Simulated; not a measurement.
**C₂H₉NOSi: inputs that go wrong**

3 inputs were typed for C₂H₉NOSi. Each is run as it stands; the log then has to tell whether the result can be used.

Computed with an electronic-structure code, Gaussian basis. Level: the settings change from run to run.

## (1) The geometry

The geometry comes from an earlier relaxation with PBE0-D4 in a triple-zeta def2 set; it is a stationary point, not always the lowest conformer.

SMILES `C[Si](C)(N)O`, 14 atoms, charge 0, spin multiplicity 1.

Atoms are counted from 1 here; the program's logs count them from 0.

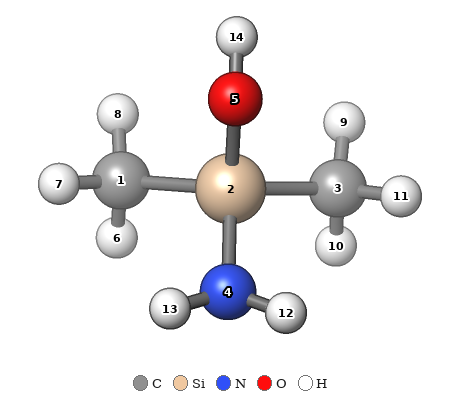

The structure; carbon grey, silicon light orange, nitrogen blue, oxygen red, hydrogen white; atoms are numbered from 1 in the order of the file.

## (2) Input 1

in.yaml reads:

```yaml
crystal:
  periodic: [false, false, false]
  atoms:
    - {symbol: C, position_ang: [-1.248187, 0.433724, -1.104270]}
    - {symbol: Si, position_ang: [0.276148, 0.125816, -0.056552]}
    - {symbol: C, position_ang: [0.118349, -1.433464, 0.938191]}
    - {symbol: N, position_ang: [0.371335, 1.409412, 1.046828]}
    - {symbol: O, position_ang: [1.634503, 0.145115, -0.976813]}
    - {symbol: H, position_ang: [-2.119669, 0.385861, -0.423245]}
    - {symbol: H, position_ang: [-1.161715, 1.374967, -1.587483]}
    - {symbol: H, position_ang: [-1.328271, -0.313109, -1.822714]}
    - {symbol: H, position_ang: [0.086647, -2.306916, 0.261912]}
    - {symbol: H, position_ang: [-0.770270, -1.485797, 1.509425]}
    - {symbol: H, position_ang: [0.980521, -1.580204, 1.497059]}
    - {symbol: H, position_ang: [1.095357, 1.383104, 1.810651]}
    - {symbol: H, position_ang: [0.350284, 2.390496, 0.748508]}
    - {symbol: H, position_ang: [1.644552, -0.576664, -1.707589]}
basis:
  gaussian: {orbitals: aug-cc-pVTZ}
total_charge: -1
magnetization: {spin_polarized: true, initial_magnetization: 1}
hamiltonian: {xc: {name: M06-2X}, dispersion: d3bjatm}
```

Command:

```
dft run in.yaml --threads 4 --pin off --events-out ev --progress --plain --max-ram 10444MiB
```

What it wrote:

```text
Error: YAML parse error: error: line 22 column 19: hamiltonian.xc: no functional is named "M06-2X"; the names, which are not case-sensitive, are SVWN5, SPW92, PBE, PBE0, PBEsol, revPBE, revPBE0, RPBE, rPW86-PBE, HSE06, wPBEh, LC-wPBE, HISS, HF, BLYP, B3LYP, B3LYP5, BHLYP, CAM-B3LYP, r2SCAN, r2SCANh, r2SCAN0, r2SCAN50, B97, wB97, wB97X, wB97X-V, B97M-V, wB97M-V, B2PLYP, B2GP-PLYP, PBE0-DH, PBE-QIDH
  --> <input>:22:19
   |
20 | total_charge: -1
21 | magnetization: {spin_polarized: true, initial_magnetization: 1}
22 | hamiltonian: {xc: {name: M06-2X}, dispersion: d3bjatm}
   |                   ^ hamiltonian.xc: no functional is named "M06-2X"; the names, which are not case-sensitive, are SVWN5, SPW92, PBE, PBE0, PBEsol, revPBE, revPBE0, RPBE, rPW86-PBE, HSE06, wPBEh, LC-wPBE, HISS, HF, BLYP, B3LYP, B3LYP5, BHLYP, CAM-B3LYP, r2SCAN, r2SCANh, r2SCAN0, r2SCAN50, B97, wB97, wB97X, wB97X-V, B97M-V, wB97M-V, B2PLYP, B2GP-PLYP, PBE0-DH, PBE-QIDH
```

It took 0.05 s on 4 threads of AMD EPYC 9R45, shared host.

Diagnosis: Refused before any calculation. The method's name isn't one that the program takes here. It also asks for charge -1 and multiplicity 2, another species or state than the molecule above. Its coordinates are also moved off the relaxed structure (shortest distance 1.03 Å, against 0.96 Å), and have to be restored too. To mend it, name a functional that the program knows, and set charge and spin to those of the species named.

## (3) Input 2

in.yaml reads:

```yaml
crystal:
  periodic: [false, false, false]
  atoms:
    - {symbol: C, position_ang: [-2.342021, 0.832689, -2.083898]}
    - {symbol: Si, position_ang: [0.507985, 0.270197, -0.089081]}
    - {symbol: C, position_ang: [0.279672, -2.752045, 1.708646]}
    - {symbol: N, position_ang: [0.758884, 2.699259, 2.034959]}
    - {symbol: O, position_ang: [3.061454, 0.207110, -1.914564]}
    - {symbol: H, position_ang: [-4.060635, 0.839620, -0.939879]}
    - {symbol: H, position_ang: [-2.211656, 2.650330, -3.058335]}
    - {symbol: H, position_ang: [-2.547037, -0.630033, -3.529553]}
    - {symbol: H, position_ang: [0.194375, -4.377771, 0.435393]}
    - {symbol: H, position_ang: [-1.409495, -2.785678, 2.895246]}
    - {symbol: H, position_ang: [1.927347, -3.009070, 2.929090]}
    - {symbol: H, position_ang: [2.034875, 2.577403, 3.443778]}
    - {symbol: H, position_ang: [0.637137, 4.495892, 1.414221]}
    - {symbol: H, position_ang: [3.144930, -1.073464, -3.191411]}
basis:
  gaussian: {orbitals: pcseg-2}
magnetization: {spin_polarized: true, initial_magnetization: 0}
hamiltonian: {xc: {name: HSE06}, dispersion: d3bj}
```

Launched as before.

What it wrote (excerpt; [...] marks lines left out):

```text
Functional definition: HSE06
  name "HSE06"
  cite "Heyd, Scuseria & Ernzerhof, J. Chem. Phys. 118, 8207 (2003) doi:10.1063/1.1564060"
  cite "Krukau, Vydrov, Izmaylov & Scuseria, J. Chem. Phys. 125, 224106 (2006) doi:10.1063/1.2404663"
  cite "Heyd & Scuseria, J. Chem. Phys. 120, 7274 (2004) doi:10.1063/1.1668634"
  cite "Ernzerhof & Perdew, J. Chem. Phys. 109, 3313 (1998) doi:10.1063/1.476928"
  cite "Perdew, Burke & Ernzerhof, Phys. Rev. Lett. 77, 3865 (1996) doi:10.1103/PhysRevLett.77.3865"
  parent pbe
[...]
  # The whole range is PBE's own exchange, as in plane waves. The composition of these papers is wPBEh.
[...]
1389 factors; their error is unknown
118 factors; integrals over basis functions are off by at most 2.9e-6 eV
[...]
mean field -13583.24712712 eV, -499.1751248662 hartree, gradient 9.9e-6 eV, S^2 5.404877; 12 other end points of the search recorded, 0 dependent functions left out
reference -13583.24725439 eV, -499.1751295431 hartree; 25, 25 occupied and 255, 255 virtual orbitals, 1389 factors
Total energy: -13583.42809858 eV, -499.1817754445 hartree
```

Run time: 39 s. Hardware: 4 threads of AMD EPYC 9R45, shared host; peak memory 1.3 GiB.

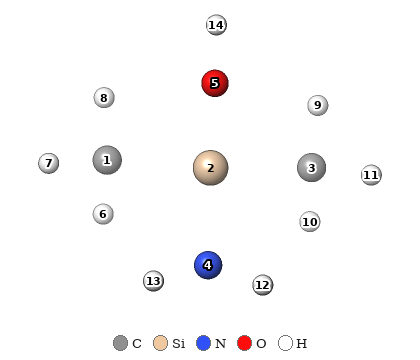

The geometry of this input.

Diagnosis: It ended without an error, which proves nothing about the input. The coordinates are in bohr but typed as ångström. The shortest distance is 1.81 Å (O5–H14), against 0.96 Å in the relaxed molecule. Its energy is no property of the relaxed molecule. To mend it, take the coordinates from the file in ångström.

## (4) Input 3

in.yaml reads:

```yaml
crystal:
  periodic: [false, false, false]
  atoms:
    - {symbol: C, position_ang: [-2.726556, 0.969408, -2.426052]}
    - {symbol: Si, position_ang: [0.591391, 0.314561, -0.103707]}
    - {symbol: C, position_ang: [0.325591, -3.203902, 1.989187]}
    - {symbol: N, position_ang: [0.883484, 3.142449, 2.369078]}
    - {symbol: O, position_ang: [3.564113, 0.241116, -2.228915]}
    - {symbol: H, position_ang: [-4.727348, 0.977477, -1.094197]}
    - {symbol: H, position_ang: [-2.574787, 3.085486, -3.560481]}
    - {symbol: H, position_ang: [-2.965234, -0.733478, -4.109068]}
    - {symbol: H, position_ang: [0.226290, -5.096554, 0.506880]}
    - {symbol: H, position_ang: [-1.640920, -3.243057, 3.370615]}
    - {symbol: H, position_ang: [2.243797, -3.503127, 3.410016]}
    - {symbol: H, position_ang: [2.368980, 3.000585, 4.009210]}
    - {symbol: H, position_ang: [0.741748, 5.234070, 1.646422]}
    - {symbol: H, position_ang: [3.661294, -1.249715, -3.715407]}
basis:
  gaussian: {orbitals: ANO-RCC-VTZP, fitting: {mean_field: cc-pVTZ-jkfit}}
hamiltonian: {xc: {name: CAM-B3LYP}}
output: {forces: true}
```

The command is unchanged.

What it wrote (excerpt; [...] marks lines left out):

```text
Functional definition: CAM-B3LYP
  name "CAM-B3LYP"
  cite "Yanai, Tew & Handy, Chem. Phys. Lett. 393, 51 (2004) doi:10.1016/j.cplett.2004.06.011"
  cite "Iikura, Tsuneda, Yanai & Hirao, J. Chem. Phys. 115, 3540 (2001) doi:10.1063/1.1383587"
  cite "Becke, Phys. Rev. A 38, 3098 (1988) doi:10.1103/PhysRevA.38.3098"
  cite "Lee, Yang & Parr, Phys. Rev. B 37, 785 (1988) doi:10.1103/PhysRevB.37.785"
  cite "Vosko, Wilk & Nusair, Can. J. Phys. 58, 1200 (1980) doi:10.1139/p80-159"
[...]
  # Exact exchange under (alpha + beta erf(omega r))/r, Becke's under what is left of 1/r.
[...]
707 factors; integrals over basis functions are off by at most 4.7e-1 eV
707 factors; integrals over basis functions are off by at most 8.6e-3 eV
[...]
mean field -13594.39957451 eV, -499.5849697484 hartree, gradient 3.7e-5 eV, S^2 0.000000; 6 other end points of the search recorded, 0 dependent functions left out
[...]
Atom 4 at     3.564113     0.241116    -2.228915 Å, force    -0.853057    -2.351403    -1.648774 eV/Å
Atom 5 at    -4.727348     0.977477    -1.094197 Å, force     1.921812    -0.009112    -1.261053 eV/Å
Atom 6 at    -2.574787     3.085486    -3.560481 Å, force    -0.140389    -2.056407     1.111202 eV/Å
Atom 7 at    -2.965234    -0.733478    -4.109068 Å, force     0.237067     1.643951     1.633986 eV/Å
Atom 8 at     0.226290    -5.096554     0.506880 Å, force     0.094415     1.838192     1.428657 eV/Å
Atom 9 at    -1.640920    -3.243057     3.370615 Å, force     1.877489     0.051775    -1.325133 eV/Å
Atom 10 at     2.243797    -3.503127     3.410016 Å, force    -1.864942     0.301698    -1.383482 eV/Å
Atom 11 at     2.368980     3.000585     4.009210 Å, force    -1.900856     0.353765    -2.425213 eV/Å
Atom 12 at     0.741748     5.234070     1.646422 Å, force     0.465938    -2.894603     1.011461 eV/Å
Atom 13 at     3.661294    -1.249715    -3.715407 Å, force    -0.274110     2.428248     2.501276 eV/Å
Dipole moment:    -0.720109    -0.050881     0.449183 e Å
```

Run time: 10 s. Hardware: 4 threads of AMD EPYC 9R45, shared host; peak memory 1.1 GiB.

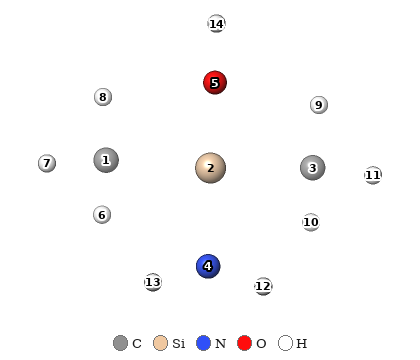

The geometry of this input.

What is wrong: The run converged, but a converged run isn't a right one. The geometry is stretched to more than twice its size. The shortest distance is 2.11 Å (O5–H14), against 0.96 Å in the relaxed molecule. Its energy is no property of the relaxed molecule. Cure: use the relaxed coordinates.

## (5) Summary

```tsv
input	level	ended	cause	time
1	M06-2X/aug-cc-pVTZ	refused	the method's name isn't one that the program takes here	0.05 s
2	HSE06/pcseg-2	converged	the coordinates are in bohr but typed as ångström	39 s
3	CAM-B3LYP/ANO-RCC-VTZP	converged	the geometry is stretched to more than twice its size	10 s
```

In words: 1 refused, 2 converged. A refusal costs next to no computing time. The dangerous case is the input that converges on a wrong geometry, charge, spin, basis or grid: often only a look at the input shows it.
